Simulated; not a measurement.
# PbS: guest atoms put in, part 2 of 3

This session takes PbS and sets out to relax the crystal and test it as a host for Mg.

DFT r2SCAN, scalar-relativistic, plane waves, PAW.

### Step 7. The log goes on: 2 Mg put on empty site 1 of 1 host cells, relaxed

The log, continued:

```text
relax step  16: F+E_penalty+E_count = -29509.83119519 eV  Δ(F+E_penalty+E_count) = -7.689e-2 eV  max|allowed force component| = 1.396e-1 eV/Å  Δτ_max = 0.1937 Å  P = -0.313 GPa  Ω = 146.078 Å³  energy of the carried Pulay correction = -4.110e-3 eV  (8 SCF iters, dr2 threshold 6.00e-7 eV, accepted)
relax step  17: F+E_penalty+E_count = -29509.86233160 eV  Δ(F+E_penalty+E_count) = -3.114e-2 eV  max|allowed force component| = 1.172e-1 eV/Å  Δτ_max = 0.2000 Å  P = +0.293 GPa  Ω = 145.578 Å³  energy of the carried Pulay correction = -4.059e-3 eV  (8 SCF iters, dr2 threshold 6.00e-7 eV, accepted)
relax step  18: F+E_penalty+E_count = -29509.87131115 eV  Δ(F+E_penalty+E_count) = -8.980e-3 eV  max|allowed force component| = 5.175e-2 eV/Å  Δτ_max = 0.0824 Å  P = -0.075 GPa  Ω = 146.628 Å³  energy of the carried Pulay correction = -4.165e-3 eV  (7 SCF iters, dr2 threshold 6.00e-7 eV, accepted)
relax step  19: F+E_penalty+E_count = -29509.87678827 eV  Δ(F+E_penalty+E_count) = -5.477e-3 eV  max|allowed force component| = 3.713e-2 eV/Å  Δτ_max = 0.1004 Å  P = -0.180 GPa  Ω = 147.501 Å³  energy of the carried Pulay correction = -4.253e-3 eV  (8 SCF iters, dr2 threshold 1.83e-7 eV, accepted)
relax step  20: F+E_penalty+E_count = -29509.89206774 eV  Δ(F+E_penalty+E_count) = -1.528e-2 eV  max|allowed force component| = 6.057e-2 eV/Å  Δτ_max = 0.1945 Å  P = -0.113 GPa  Ω = 148.649 Å³  energy of the carried Pulay correction = -4.367e-3 eV  (6 SCF iters, dr2 threshold 6.00e-7 eV, accepted)
relax step  21: F+E_penalty+E_count = -29509.90270625 eV  Δ(F+E_penalty+E_count) = -1.064e-2 eV  max|allowed force component| = 6.096e-2 eV/Å  Δτ_max = 0.1931 Å  P = -0.214 GPa  Ω = 149.617 Å³  energy of the carried Pulay correction = -4.462e-3 eV  (7 SCF iters, dr2 threshold 3.19e-7 eV, accepted)
relax step  22: F+E_penalty+E_count = -29509.90861449 eV  Δ(F+E_penalty+E_count) = -5.908e-3 eV  max|allowed force component| = 1.058e-1 eV/Å  Δτ_max = 0.0928 Å  P = +0.235 GPa  Ω = 149.161 Å³  energy of the carried Pulay correction = -4.417e-3 eV  (8 SCF iters, dr2 threshold 6.00e-7 eV, accepted)
relax step  23: F+E_penalty+E_count = -29509.91046615 eV  Δ(F+E_penalty+E_count) = -1.852e-3 eV  max|allowed force component| = 2.685e-2 eV/Å  Δτ_max = 0.0327 Å  P = -0.007 GPa  Ω = 149.374 Å³  energy of the carried Pulay correction = -4.439e-3 eV  (7 SCF iters, dr2 threshold 6.00e-7 eV, accepted)
relax step  24: F+E_penalty+E_count = -29510.21072559 eV  Δ(F+E_penalty+E_count) = -3.003e-1 eV  max|allowed force component| = 8.043e-2 eV/Å  Δτ_max = 0.0000 Å  P = +2.248 GPa  Ω = 149.374 Å³  stress off target by 6.14e0 GPa  SCF on the basis re-selected at this cell (its energy is not comparable with the rows above)  (9 SCF iters)
relax step  25: F+E_penalty+E_count = -29510.35265531 eV  Δ(F+E_penalty+E_count) = -1.419e-1 eV  max|allowed force component| = 1.401e-1 eV/Å  Δτ_max = 0.0271 Å  P = +0.965 GPa  Ω = 152.567 Å³  energy of the carried Pulay correction = -2.687e-4 eV  (8 SCF iters, dr2 threshold 6.00e-7 eV, accepted)
relax step  26: F+E_penalty+E_count = -29510.43311492 eV  Δ(F+E_penalty+E_count) = -8.046e-2 eV  max|allowed force component| = 9.877e-2 eV/Å  Δτ_max = 0.0921 Å  P = +0.338 GPa  Ω = 155.026 Å³  energy of the carried Pulay correction = -4.717e-4 eV  (7 SCF iters, dr2 threshold 6.00e-7 eV, accepted)
relax step  27: F+E_penalty+E_count = -29510.45345987 eV  Δ(F+E_penalty+E_count) = -2.034e-2 eV  max|allowed force component| = 1.443e-1 eV/Å  Δτ_max = 0.1149 Å  P = -0.219 GPa  Ω = 159.337 Å³  energy of the carried Pulay correction = -8.491e-4 eV  (7 SCF iters, dr2 threshold 6.00e-7 eV, accepted)
relax step  28: F+E_penalty+E_count = -29510.46026137 eV  Δ(F+E_penalty+E_count) = -6.802e-3 eV  max|allowed force component| = 3.919e-2 eV/Å  Δτ_max = 0.0308 Å  P = +0.141 GPa  Ω = 156.968 Å³  energy of the carried Pulay correction = -6.142e-4 eV  (7 SCF iters, dr2 threshold 6.00e-7 eV, accepted)
relax step  29: F+E_penalty+E_count = -29510.46237566 eV  Δ(F+E_penalty+E_count) = -2.114e-3 eV  max|allowed force component| = 1.128e-2 eV/Å  Δτ_max = 0.0541 Å  P = +0.025 GPa  Ω = 157.488 Å³  energy of the carried Pulay correction = -6.718e-4 eV  (6 SCF iters, dr2 threshold 1.53e-7 eV, accepted)
relax step  30: F+E_penalty+E_count = -29510.46363922 eV  Δ(F+E_penalty+E_count) = -1.264e-3 eV  max|allowed force component| = 1.212e-2 eV/Å  Δτ_max = 0.0359 Å  P = -0.018 GPa  Ω = 157.805 Å³  energy of the carried Pulay correction = -7.009e-4 eV  (9 SCF iters, accepted)
relax step  31: F+E_penalty+E_count = -29510.46616550 eV  Δ(F+E_penalty+E_count) = -2.526e-3 eV  max|allowed force component| = 1.515e-2 eV/Å  Δτ_max = 0.0553 Å  P = +0.002 GPa  Ω = 157.924 Å³  energy of the carried Pulay correction = -7.127e-4 eV  (10 SCF iters, accepted)
relax step  32: F+E_penalty+E_count = -29510.47359774 eV  Δ(F+E_penalty+E_count) = -7.432e-3 eV  max|allowed force component| = 2.860e-2 eV/Å  Δτ_max = 0.0965 Å  P = -0.013 GPa  Ω = 158.343 Å³  energy of the carried Pulay correction = -7.529e-4 eV  (11 SCF iters, accepted)
Basis set: ecut = 500 eV, 4009 PW (Γ), exchange–correlation on 120×120×360 points (64 copies of the dense FFT grid, shifted against one another)
iter 1 solved again at ethr=1.41e-7 eV; its pass at ethr=3.10e-3 eV (dr2=8.43e-5 eV) is discarded
SCF iter   1: F=—  HF=-29510.474392 eV  |F-HF|=—  |Δ(HF+E_count)|=         —  Δρ=7.59e-5  dr2=9.34e-7  dr2_τ=5.78e-6  ethr=1.41e-7  ⟨swp⟩=3.6  Hψ=10032  notcnv=0
preconditioner: auto → Kerker (q_TF=auto, 2.321 Å⁻¹)  [metal: Δε(μ)=0.091 eV  Ē_g=13.955 eV  σ=0.100 eV  W_gap=0.42  n_scr=38 (ndim 8)  ℏωp=19.6 eV  f_vac=0.006  D(μ)=0.89/eV (n_scr^D=2)]
SCF iter   2: F=—  HF=-29510.474487 eV  |F-HF|=—  |Δ(HF+E_count)|=   9.52e-5  Δρ=4.00e-5  dr2=2.65e-7  dr2_τ=3.98e-7  ethr=1.56e-9  ⟨swp⟩=2.0  Hψ=2501  notcnv=0
SCF iter   3: F=—  HF=-29510.474492 eV  |F-HF|=—  |Δ(HF+E_count)|=   4.93e-6  Δρ=2.79e-6  dr2=3.92e-9  dr2_τ=1.81e-9  ethr=4.42e-10  ⟨swp⟩=2.0  Hψ=2574  notcnv=0
SCF iter   4: F=-29510.474492 eV  HF=-29510.474492 eV  |F-HF|=2.26e-10  |Δ(HF+E_count)|=   2.24e-8  Δρ=5.34e-7  dr2=3.30e-10  dr2_τ=2.90e-11  ethr=2.30e-12  ⟨swp⟩=7.3  Hψ=6603  notcnv=0
SCF 33 converged in 4 iterations: F = -29510.474492 eV  dr2 = 3.30e-10
relax step  33: F+E_penalty+E_count = -29510.47449244 eV  Δ(F+E_penalty+E_count) = -8.947e-4 eV  max|allowed force component| = 2.861e-2 eV/Å  Δτ_max = 0.0000 Å  P = -0.012 GPa  Ω = 158.343 Å³  stress off target by 2.36e-1 GPa  SCF on the basis re-selected at this cell (its energy is not comparable with the rows above)  (4 SCF iters)
basis re-selected at this cell: Δ(F+E_penalty+E_count) = -8.947e-4 eV, ΔP = +0.000 GPa vs the last step (what re-selecting the basis moved, of the pressure what is left beyond the Pulay correction that the steps carried, after the strain that the cell walked since its last selection, with what the two solves' SCF thresholds leave and, on support functions, any second-order correction that the steps lacked; it is no measure of the basis error at this ecutwfc). The dense FFT grid was sized anew with the basis: this SCF ran on 30×30×90 points, the steps before it on 30×30×81, so part of this shift can come from that change (see relax.cell in the input reference). This SCF's stress stands 2.36e-1 GPa from its target on what of the cell is left free (relax.cell.stress_tol is 2.40e-1 GPa) and its largest allowed force component is 2.86e-2 eV/Å (relax.f_tol is 3.25e-2 eV/Å): within both
SCF converged after 4 iterations
Free energy (F): -29510.474492 eV
Harris-Foulkes:  -29510.474492 eV  (|F-HF|=2.26e-10)
Internal energy: -29510.470062 eV  (E = F + TS)
E sigma→0 (E₀):  -29510.472277 eV
Entropy (-TS):   -0.004430 eV (-0.738 meV/atom)
Fermi energy:    7.293525 eV
--- Per-component energies (eV) ---
  E_band       = -917.586794
  E_kinetic    = 940.932054
  E_local      = -6022.195938  (includes V_loc(G=0)·N_el)
  E_nonlocal   = 948.875091
  E_hartree    = 2260.687191
  E_xc         = -653.684450
  E_vxc        = -557.854708  (∫ρ·V_xc dr)
  E_paw        = -22679.444026  (= ΣΔE_a)
  E_vpaw       = -784.459998  (= ΣTr[D̂ρ^β])
  E_aug_tail   = 0.000038  (compensation charges beyond the density's cutoff)
  E_vtau       = 35.742640  (kinetic-family band-sum trace: ∫τ·v_τ [+ j·A + Jᵃ·Aᵃ] dr)
  E_ewald      = -4307.299077
  E_core_change = 1.659055  (= ΣΔE_core)
  E_smearing   = -0.004430  (= −TS)
  E_closure    = -0.000000  (closes the sum)
  Σ components = -29510.474492   (vs F -29510.474492, Δ=0.00e0)
--- Forces (eV/Å), atoms counted from 1 ---
  atom   1  Pb    -0.00000000    -0.02860740    -0.00747912
  atom   2  Pb     0.00000000     0.02860740    -0.00747912
  atom   3  S      0.00000000    -0.02110187     0.02018102
  atom   4  S     -0.00000000     0.02110187     0.02018102
  atom   5  Mg     0.00000000    -0.00585079    -0.01271119
  atom   6  Mg    -0.00000000     0.00585079    -0.01271119
  max |Σ_I F_I| component: 1.86e-5 eV/Å
--- Stress (GPa, compression-positive) ---
       -0.056585      -0.000000       0.000000
       -0.000000      -0.216351      -0.000000
        0.000000      -0.000000       0.236467
  P = ⅓ Tr σ = -0.0122 GPa (-0.122 kbar)
--- Band table (eV; the first three rows and the last of 39) ---
  k-point 0: bands = ["-72.1784", "-72.1784", "-37.3030", "-37.3030", "-37.2757", "-37.2757", "-37.2602", "-37.2602", "-10.6268", "-10.6074", "-10.4782", "-10.4781", "-10.4667", "-10.4666", "-10.4566", "-10.4563", "-10.3868", "-10.3865", "-7.2189", "-7.1689", "-3.0423", "-2.3567", "1.4665", "3.9072", "4.1167", "4.1469", "4.7786", "4.7846", "6.0087", "9.2925", "10.2265", "10.5176", "10.6662", "10.8975", "12.2889", "12.3188"]
  k-point 1: bands = ["-72.1784", "-72.1784", "-37.3030", "-37.3030", "-37.2757", "-37.2757", "-37.2602", "-37.2602", "-10.6240", "-10.6103", "-10.4782", "-10.4781", "-10.4667", "-10.4666", "-10.4565", "-10.4563", "-10.3868", "-10.3866", "-7.2119", "-7.1766", "-2.9582", "-2.4791", "1.7428", "3.3474", "4.1211", "4.1424", "4.7828", "4.7846", "6.6448", "8.7909", "10.3786", "10.5198", "10.6986", "10.8620", "12.2682", "12.2765"]
  k-point 2: bands = ["-72.1784", "-72.1784", "-37.3030", "-37.3030", "-37.2757", "-37.2757", "-37.2602", "-37.2602", "-10.6171", "-10.6171", "-10.4781", "-10.4781", "-10.4666", "-10.4666", "-10.4564", "-10.4564", "-10.3867", "-10.3867", "-7.1947", "-7.1947", "-2.7368", "-2.7368", "2.4506", "2.4506", "4.1317", "4.1317", "4.7844", "4.7844", "7.7654", "7.7654", "10.4985", "10.4985", "10.7787", "10.7787", "12.2464", "12.2464"]
  k-point 38: bands = ["-72.1782", "-72.1782", "-37.3031", "-37.3031", "-37.2792", "-37.2792", "-37.2617", "-37.2617", "-10.5444", "-10.5444", "-10.5165", "-10.5165", "-10.4946", "-10.4946", "-10.4399", "-10.4399", "-10.2991", "-10.2991", "-6.4192", "-6.4192", "-0.7057", "-0.7057", "1.7854", "1.7854", "3.1700", "3.1700", "3.4314", "3.4314", "5.3388", "5.3388", "8.3220", "8.3220", "8.7585", "8.7585", "9.5530", "9.5530"]
--- Relaxed structure (31 steps of the walk, 30 accepted, 2 SCFs on fresh bases) ---
  F+E_penalty+E_count = -29510.47449244 eV   max|allowed force component| = 2.861e-2 eV/Å   (the final SCF, on the basis selected at the relaxed cell)
  cell:  # Å, volume = 158.3429 Å³
    - [2.078358417200648, -3.123654481704803, 0.0]
    - [2.078358417200648, 3.123654481704803, 0.0]
    - [0.0, 0.0, 12.195096446103395]
  atoms:
    - { symbol: Pb, position: [-0.07161285686724567, 1.0716128568672456, 0.4737066971057458] }
    - { symbol: Pb, position: [1.0716128568672456, -0.07161285686724567, 0.973706697105746] }
    - { symbol: S, position: [0.8982290166751281, 0.10177098332487161, 0.6992969055748837] }
    - { symbol: S, position: [0.10177098332487161, 0.8982290166751281, 0.19929690557488372] }
    - { symbol: Mg, position: [0.539089547458093, 0.4609104525419069, 0.7728630640193701] }
    - { symbol: Mg, position: [0.4609104525419069, 0.539089547458093, 0.27286306401937044] }
```

Wall time 5.2 min (2 threads of Intel Xeon 6975P-C (Granite Rapids), shared host); peak memory 0.84 GiB.

The steps of the relaxation, one in 2:

| step | energy from step 1 (eV/cell) | largest force component (eV/Å) | pressure (GPa) | volume (Å³) |
| --- | --- | --- | --- | --- |
| 1 | 0.0000 | 0.5255 | 22.86 | 110.90 |
| 3 | -2.0511 | 0.2303 | 5.13 | 134.74 |
| 5 | -2.6769 | 0.1136 | 1.29 | 144.94 |
| 7 | -3.2662 | 0.0976 | 0.15 | 149.02 |
| 9 | -3.8566 | 0.2234 | 0.35 | 146.47 |
| 11x | -4.0875 | 0.6938 | 1.65 | 139.80 |
| 13 | -4.2002 | 0.1752 | -0.10 | 143.52 |
| 15 | -4.3773 | 0.2178 | -0.12 | 144.13 |
| 17 | -4.4853 | 0.1172 | 0.29 | 145.58 |
| 19 | -4.4998 | 0.0371 | -0.18 | 147.50 |
| 21 | -4.5257 | 0.0610 | -0.21 | 149.62 |
| 23 | -4.5335 | 0.0268 | -0.01 | 149.37 |
| 25 | -4.9757 | 0.1401 | 0.97 | 152.57 |
| 27 | -5.0765 | 0.1443 | -0.22 | 159.34 |
| 29 | -5.0854 | 0.0113 | 0.02 | 157.49 |
| 31 | -5.0892 | 0.0152 | 0.00 | 157.92 |
| 33 | -5.0975 | 0.0286 | -0.01 | 158.34 |

Step 1 is the start. Steps 24, 33 repeat the geometry before on a plane-wave basis chosen anew for that cell, so the energy can jump there without any move; the table keeps such jumps. 1 step was tried and not accepted (marked x).

| input's cell | before | after | change |
| --- | --- | --- | --- |
| a (Å) | 4.117 | 3.752 | -8.9 % |
| b (Å) | 4.117 | 3.752 | -8.9 % |
| c (Å) | 7.560 | 12.195 | +61.3 % |
| γ (°) | 120.04 | 112.72 | -7.32° |
| volume (Å³/atom) | 18.48 | 26.39 | +42.8 % |

The largest move, 1.45 Å, apart from the change of the cell, is shared by several atoms, S4 among them.

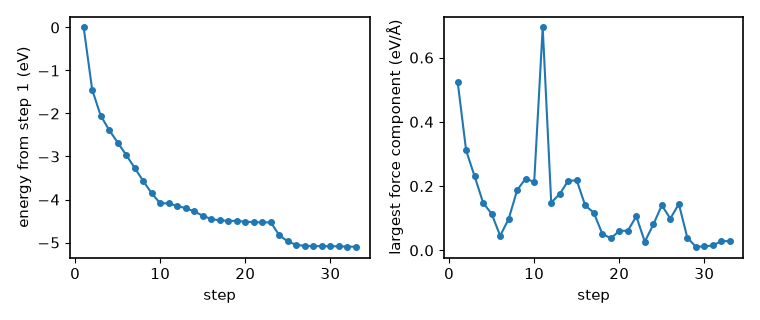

Energy and largest force along the relaxation.

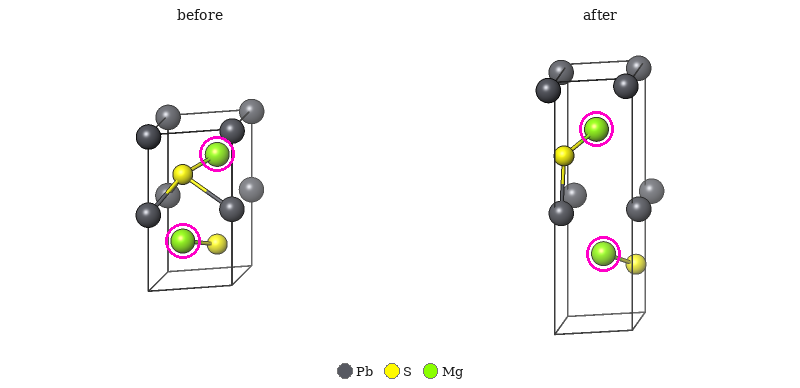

Before and after, at one scale, seen slightly off an axis. One cell is drawn; atoms on the faces stand again on the opposite ones.

### Step 8. Full relaxation

input.yaml

```yaml
crystal:
  lattice:
    - [2.0783584172, -3.1236544817, 0.0]
    - [2.0783584172, 3.1236544817, 0.0]
    - [0.0, 0.0, 12.1950964461]
  atoms:
    - { symbol: Pb, position: [-0.0716128569, 1.0716128569, 0.4737066971] }
    - { symbol: Pb, position: [1.0716128569, -0.0716128569, 0.9737066971] }
    - { symbol: S, position: [0.8982290167, 0.1017709833, 0.6992969056] }
    - { symbol: S, position: [0.1017709833, 0.8982290167, 0.1992969056] }
    - { symbol: Mg, position: [0.5390895475, 0.4609104525, 0.772863064] }
    - { symbol: Mg, position: [0.4609104525, 0.5390895475, 0.272863064] }
basis:
  ecutwfc: 500
kpoints:
  mp_grid: { grid: [8, 8, 4] }
hamiltonian:
  xc: r2scan
scf:
  occupations: { method: gaussian, width: 0.1 }
output:
  forces: true
  stress: true
  eigenvalues: true
relax:
  adjacent_minimum: "off"
  f_tol: 0.025
  max_steps: 70
  cell: { stress_tol: 0.12 }
```

Launch:

```
$ dft run input.yaml --threads 2 --pin off --max-ram 5120MiB --backend cpu --events-out ev --progress --plain --runs-dir out
```

The program printed (excerpt; [...] marks lines left out):

```text
Warning: RAYON_NUM_THREADS=2 ignored (pool sized by the plan → 2); use --threads N
[...]
Pseudopotentials: kind: paw
Pseudopotential: Pb, paw, valence charge 14, recommended cutoff 500 eV (meta_gga), Pb.paw
Pseudopotential: S, paw, valence charge 6, recommended cutoff 500 eV (meta_gga), S.paw
Pseudopotential: Mg, paw, valence charge 10, recommended cutoff 500 eV (meta_gga), Mg.paw
Functional definition: r2SCAN
[...]
Crystal: 6 atoms, lattice volume = 158.343 Å³
[...]
relax step   5: F+E_penalty+E_count = -29510.61981198 eV  Δ(F+E_penalty+E_count) = -5.330e-2 eV  max|allowed force component| = 1.531e-1 eV/Å  Δτ_max = 0.1998 Å  P = +0.065 GPa  Ω = 159.915 Å³  energy of the carried Pulay correction = -5.165e-5 eV  (9 SCF iters, dr2 threshold 6.00e-7 eV, accepted)
[...]
SCF iter   8: F=-29510.527956 eV  HF=-29510.527956 eV  |F-HF|=1.47e-7  |Δ(HF+E_count)|=   3.46e-7  Δρ=8.47e-6  dr2=3.58e-7  dr2_τ=3.79e-9  ethr=1.00e-9  ⟨swp⟩=7.4  Hψ=10969  notcnv=0
[...]
```

(Part 2 of 3 ends here.)
